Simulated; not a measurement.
# Quasiparticle gap of Te2Mo (layers cut from the bulk crystal), part 2 of 2

How far does one-shot GW move the HSE06 gap of Te2Mo (layers cut from the bulk crystal)?

HSE06, then G0W0 on it, plane waves, PAW. Known limits of the many-body steps: not at the basis limit; coarse mesh for a sheet; no spin-orbit coupling.

So far. Step 2 (HSE06 levels on the mesh and at the corners of the zone): The gap is indirect, with the least direct gap 0.07 eV higher.

In doubt: masses and optical values from hybrid runs of this build are listed as unsure, which bears on the screening that GW takes from such a start.

### Step 3. G0W0 on the 9×9×1 mesh

Now the one-shot GW correction: screening in the RPA, then the self-energy of the levels asked for.

This step: G0W0 on HSE06, plane waves, PAW.

File input.yaml:

```yaml
crystal:
  lattice:
    - [3.4442427173, 0.0, 0.0]
    - [-1.7221213586, 2.98280169, 0.0]
    - [0.0, 0.0, 30.5]
  atoms:
    - { symbol: Te, position: [0.3333333333, 0.6666666667, 0.4404695171] }
    - { symbol: Mo, position: [0.6666666667, 0.3333333333, 0.5] }
    - { symbol: Te, position: [0.3333333333, 0.6666666667, 0.5595304829] }
  periodic: [true, true, false]
kpoints:
  mp_grid: { grid: [9, 9, 1] }
hamiltonian:
  xc: hse06
scf:
  occupations: { method: fixed }
gw:
  n_empty_bands: 330
  ecut_chi: 60
  qp_bands: [v2, c2]
  qp_kpoints: band_edges
  screening: { model: contour_deformation }
```

Launch:

```console
dft run input.yaml --threads 32 --pin off --max-ram 129024MiB --backend cuda --events-out ev --progress --plain --runs-dir out --devices 1 --max-vram 157GiB  # rebuilt from the run's record
```

Numbers of over 12 decimals in the logs are rounded to 6 here.

The log of the run:

```text
GPUs: using 1 of 1 available (devices: 1).
[...]
Crystal: 3 atoms, lattice volume = 313.342 Å³
Basis set: ecut = 420 eV, 6089 PW (Γ)
Bands: 28, of which v1, the nominal top of the filled ones, is band 23 counted from 1 (22 counted from 0)
Symmetry: 12 space group operations
[...]
k-points: 12 of 81 (time reversal used)
[...]
SCF iter   1: F=—  HF=-18916.633495 eV  |F-HF|=—  |Δ(HF+E_count)|=         —  Δρ=2.55e-3  dr2=9.10e-3  ethr=1.77e-3  ⟨swp⟩=11.9  Hψ=1520  notcnv=0
[...]
SCF iter   2: F=—  HF=-18916.640805 eV  |F-HF|=—  |Δ(HF+E_count)|=   7.31e-3  Δρ=1.24e-3  dr2=3.79e-3  ethr=1.98e-5  ⟨swp⟩=6.1  Hψ=1154  notcnv=0  defer=8
[...]
SCF iter   5: F=-18916.642970 eV  HF=-18916.642958 eV  |F-HF|=1.24e-5  |Δ(HF+E_count)|=   2.80e-4  Δρ=7.44e-5  dr2=6.67e-6  ethr=5.83e-7  ⟨swp⟩=5.2  Hψ=874  notcnv=0  defer=7
SCF 1 stopped early in 5 iterations: F = -18916.642970 eV  dr2 = 6.67e-6
[...]
Frozen-core exchange: fock
SCF iter   1: F=—  HF=-18927.562204 eV  |F-HF|=—  |Δ(HF+E_count)|=         —  Δρ=4.96e-3  dr2=1.75e-1  ethr=1.45e-7  ⟨swp⟩=12.7  Hψ=2050  notcnv=0
[...]
SCF iter   2: F=—  HF=-18927.660420 eV  |F-HF|=—  |Δ(HF+E_count)|=   9.82e-2  Δρ=8.84e-3  dr2=9.95e-1  ethr=1.45e-7  ⟨swp⟩=8.3  Hψ=1974  notcnv=0  recentre
[...]
hybrid outer 1: dexx = +8.281e-3 eV, tail = 1.09e-4 eV
[...]
SCF 3 converged in 3 iterations: F = -18927.541522 eV  dr2 = 8.76e-8
[...]
--- G₀W₀: contour deformation, 6 samples at zero and on the imaginary axis and 2 off it, 81 q-points, 330 empty bands' worth ---
  eigenvalues of the whole cell's RPA ε∞ on this k-mesh (on a slab, of 1 + 4πα/V) = 1.1953, 4.1660, 4.1660; static W/v taken at q = 0 is 0.450118
  gw.qp_kpoints: band_edges: 11 of 12 stored k-points solved, in 1 pass; an edge of the gap read off the rows below is read off those points alone
    valence top: of the k-points left out ik 0 came nearest to being solved in a further pass, in band 23 (counted from 1, as in the quasiparticle table): it holds the edge there only if its correction is more favourable than any solved in that band by at least 0.744 eV; those differ by 0.219 eV
    conduction bottom: of the k-points left out ik 0 came nearest to being solved in a further pass, in band 24 (counted from 1, as in the quasiparticle table): it holds the edge there only if its correction is more favourable than any solved in that band by at least 2.189 eV; those differ by 0.209 eV
    ik  band        ε_KS         Σx   Σc(E_QP)       V_xc       Z   E_QP_lin       E_QP  E_QP is
     1    22     -6.0104   -17.9320     1.1182   -17.0218  0.7544    -5.8033    -5.8024  root
     1    23     -5.9313   -17.9057     0.8977   -17.2400  0.7346    -5.7005    -5.6993  root
     1    24     -1.8209   -11.9546    -3.5308   -15.8845  0.7330    -1.4162    -1.4218  root
     1    25     -1.8128   -12.6350    -3.4691   -16.6005  0.7525    -1.3089    -1.3165  root
     2    22     -6.3465   -18.9453     1.3670   -17.9238  0.7274    -6.0042    -6.0010  root
     2    23     -6.1092   -18.2427     0.9857   -17.5359  0.7311    -5.8321    -5.8303  root
     2    24     -3.0068   -12.3798    -3.3517   -16.1856  0.7473    -2.5471    -2.5526  root
     2    25     -2.2599   -13.0412    -3.5046   -17.0762  0.7541    -1.7220    -1.7296  root
     3    22     -6.3934   -17.7398     1.1184   -16.8812  0.7273    -6.1354    -6.1335  root
     3    23     -5.7483   -18.0894     1.0777   -17.2556  0.7468    -5.5056    -5.5044  root
     3    24     -3.1498   -13.1751    -3.5304   -17.1960  0.7381    -2.6527    -2.6593  root
     3    25     -2.6996   -14.2638    -3.4286   -18.2273  0.7345    -2.1561    -2.1647  root
     4    22     -6.1978   -16.8302     1.0766   -15.9085  0.7414    -6.0434    -6.0428  root
     4    23     -5.3610   -17.0088     0.9795   -16.1719  0.7627    -5.2187    -5.2183  root
     4    24     -2.9708   -15.6526    -3.6132   -19.8739  0.7244    -2.3521    -2.3628  root
     4    25     -2.7804   -13.8680    -3.8731   -18.2330  0.7248    -2.2808    -2.2886  root
     5    22     -5.9848   -18.3790     0.9481   -17.7128  0.7317    -5.7047    -5.7029  root
     5    23     -5.9575   -16.8410     1.2375   -15.6966  0.7628    -5.8646    -5.8644  root
     5    24     -2.7363   -12.2516    -3.3385   -16.0356  0.7477    -2.2850    -2.2908  root
     5    25     -2.3787   -13.1671    -3.4566   -17.1686  0.7555    -1.8261    -1.8338  root
     6    22     -6.3479   -16.6948     1.4472   -15.3158  0.7586    -6.2798    -6.2797  root
     6    23     -5.8089   -18.7599     1.0181   -18.0535  0.7340    -5.4992    -5.4971  root
     6    24     -3.3635   -12.6874    -3.2127   -16.3831  0.7485    -2.8748    -2.8805  root
     6    25     -2.5893   -13.8648    -3.6415   -18.0045  0.7313    -2.0831    -2.0912  root
     7    22     -6.9364   -17.2950     1.6885   -15.7270  0.7435    -6.8164    -6.8159  root
     7    23     -5.5113   -17.7801     0.8561   -17.1485  0.7445    -5.2878    -5.2868  root
     7    24     -3.1959   -13.5817    -3.3971   -17.4926  0.7389    -2.6752    -2.6822  root
     7    25     -2.6776   -15.1839    -3.9352   -19.6706  0.7181    -2.1159    -2.1262  root
     8    22     -6.8693   -16.4381     1.4480   -15.0969  0.7399    -6.7629    -6.7625  root
     8    23     -5.3598   -17.1993     0.7439   -16.6312  0.7488    -5.1846    -5.1840  root
     8    24     -2.9880   -15.3314    -3.6713   -19.5839  0.7238    -2.3969    -2.4068  root
     8    25     -2.5221   -14.6841    -3.9962   -19.1899  0.7166    -2.0030    -2.0125  root
     9    22     -6.6679   -16.9944     1.6135   -15.4673  0.7518    -6.5816    -6.5814  root
     9    23     -5.5827   -18.3502     0.8081   -17.8256  0.7346    -5.3008    -5.2991  root
     9    24     -3.3660   -12.9829    -3.2229   -16.6941  0.7456    -2.8719    -2.8777  root
     9    25     -2.6035   -15.3657    -4.0295   -19.9462  0.7151    -2.0419    -2.0525  root
    10    22     -7.1576   -17.7663     1.8138   -16.1087  0.7357    -7.0021    -7.0014  root
    10    23     -5.3481   -17.8561     0.5592   -17.5424  0.7367    -5.1037    -5.1026  root
    10    24     -3.1295   -14.7680    -3.5666   -18.8865  0.7290    -2.5692    -2.5777  root
    10    25     -2.5404   -12.6404    -3.5112   -16.6582  0.7499    -2.0270    -2.0339  root
    11    22     -7.3230   -18.3362     1.9033   -16.6394  0.7282    -7.1178    -7.1164  root
    11    23     -5.1379   -18.0162     0.3844   -17.8903  0.7357    -4.8806    -4.8794  root
    11    24     -3.3403   -15.1206    -3.5112   -19.2071  0.7302    -2.7566    -2.7650  root
    11    25     -2.8477   -12.5935    -3.4352   -16.5431  0.7522    -2.3267    -2.3333  root
```

The job ended after 29 s (1 × NVIDIA GB200 with 32 threads of Arm Neoverse V2, shared host; peak memory 2.6 GiB).

Numbers from this step:

```
bands summed                                 : 353
plane waves in the screening matrix          : 327
q-points in the mesh                         : 81
G0W0 gap on the mesh                         : 1.999 eV
k of the valence top                         : 0.3333, 0.3333, 0
k of the conduction bottom                   : 0.1111, 0.2222, 0
starting gap on the mesh                     : 1.772 eV
Z at the valence top                         : 0.7357
Z at the conduction bottom                   : 0.7485
least direct G0W0 gap on the computed points : 2.114 eV
```

The gap on the mesh goes from 1.77 eV to 2.00 eV, a correction of +0.23 eV. Between the two edge states, bare exchange in place of the xc potential would open the gap by 3.82 eV, and correlation takes back 3.60 eV. The start differs from the 1.73 eV found before because this mesh misses an edge.

Limits: finite bands, cutoff and mesh; coarse mesh for a sheet; no spin-orbit coupling. v1 is the top filled band, c1 the lowest empty one. The levels before and after the correction (eV, zero at the valence-band top of each column):

|  | conduction bottom | valence top |
| --- | --- | --- |
| HSE06 | 1.77 | 0.00 |
| G0W0 | 2.00 | 0.00 |

|  | level | occupation | energy (eV) |
| --- | --- | --- | --- |
| HSE06 | (0.111 0.222 0) v2 | 2 | -1.210 |
| HSE06 | (0.111 0.222 0) v1 | 2 | -0.671 |
| HSE06 | (0.111 0.222 0) c1 | 0 | 1.774 |
| HSE06 | (0.111 0.222 0) c2 | 0 | 2.549 |
| HSE06 | (0.333 0.333 0) v2 | 2 | -2.185 |
| HSE06 | (0.333 0.333 0) v1 | 2 | 0.000 |
| HSE06 | (0.333 0.333 0) c1 | 0 | 1.798 |
| HSE06 | (0.333 0.333 0) c2 | 0 | 2.290 |
| G0W0 | (0.111 0.222 0) v2 | 2 | -1.400 |
| G0W0 | (0.111 0.222 0) v1 | 2 | -0.618 |
| G0W0 | (0.111 0.222 0) c1 | 0 | 1.999 |
| G0W0 | (0.111 0.222 0) c2 | 0 | 2.788 |
| G0W0 | (0.333 0.333 0) v2 | 2 | -2.237 |
| G0W0 | (0.333 0.333 0) v1 | 2 | 0.000 |
| G0W0 | (0.333 0.333 0) c1 | 0 | 2.114 |
| G0W0 | (0.333 0.333 0) c2 | 0 | 2.546 |

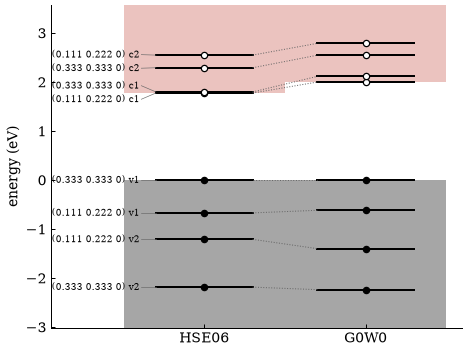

Levels before and after the correction. Shaded: valence and conduction bands. Filled marks are occupied levels, open marks empty ones.

How the two edges are built up, in eV (the quasiparticle level is the starting level plus Σx plus Σc less Vxc):

| run | edge | start | Σx | Σc | Vxc | Z | QP |
| --- | --- | --- | --- | --- | --- | --- | --- |
| G0W0 | valence top | -5.14 | -18.02 | 0.38 | -17.89 | 0.74 | -4.88 |
| G0W0 | conduction bottom | -3.36 | -12.69 | -3.21 | -16.38 | 0.75 | -2.88 |

For a hybrid start, Vxc holds its share of exact exchange.

The mesh misses an edge: the HSE06 gap is 1.77 eV on it and 1.73 eV over the chosen points and its own mesh together. Taking the shift of +0.23 eV as rigid gives 1.96 eV for the zone.

### Step 4. Results

```yaml
hse06_gap: 1.73 eV, indirect
g0w0_gap_on_the_mesh: 2.00 eV, from k = (0.333, 0.333, 0.000) to k = (0.111, 0.222, 0.000)
g0w0_gap_over_the_zone_rigid_shift: 1.96 eV
gw_settings: 9×9×1 mesh, 330 empty bands, screening to 60 eV
known_limits: not at the basis limit; coarse mesh for a sheet; no spin-orbit coupling
```

What this shows: G0W0 changes the gap by +0.23 eV, from 1.77 eV to 2.00 eV on the mesh: the valence edge shifts by +0.26 eV and the conduction edge by +0.48 eV on the run's own scale; in a sheet such absolute shifts are far from their band limit. Z is 0.74 and 0.75 at the edges, as usual for well-defined quasiparticles. The GW step took 29 s, about 6.4 times the 4.5 s of the HSE06 step. Bands and cutoff are finite, so the gap is not at the basis limit. The miss can reach some tenths of an eV and take either sign; the mesh is an error of its own. The mesh in the plane is coarse for a sheet; gap and any exciton binding can still move on denser ones. The many-body steps are scalar-relativistic: spin-orbit coupling is not in them.

[Paths, hosts, dates, memory and timing lines, banners, echoed tables and standing remarks are left out of the program output.]

[Logs are printed without paths, hosts, clocks, repeated set-up lines and the standing remarks that a program may print on its own settings, such as how far it seeks lower states.]

[Runs of the session that timed out or met a known fault of the program may be left out.]

[Cells called generated may have been cut or substituted from an entry of the Crystallography Open Database or the Materials Project.]

[Hosts, paths, dates, database ids (printed as entryN), source tags and the programs' standing remarks are cut or masked in the printed files.]
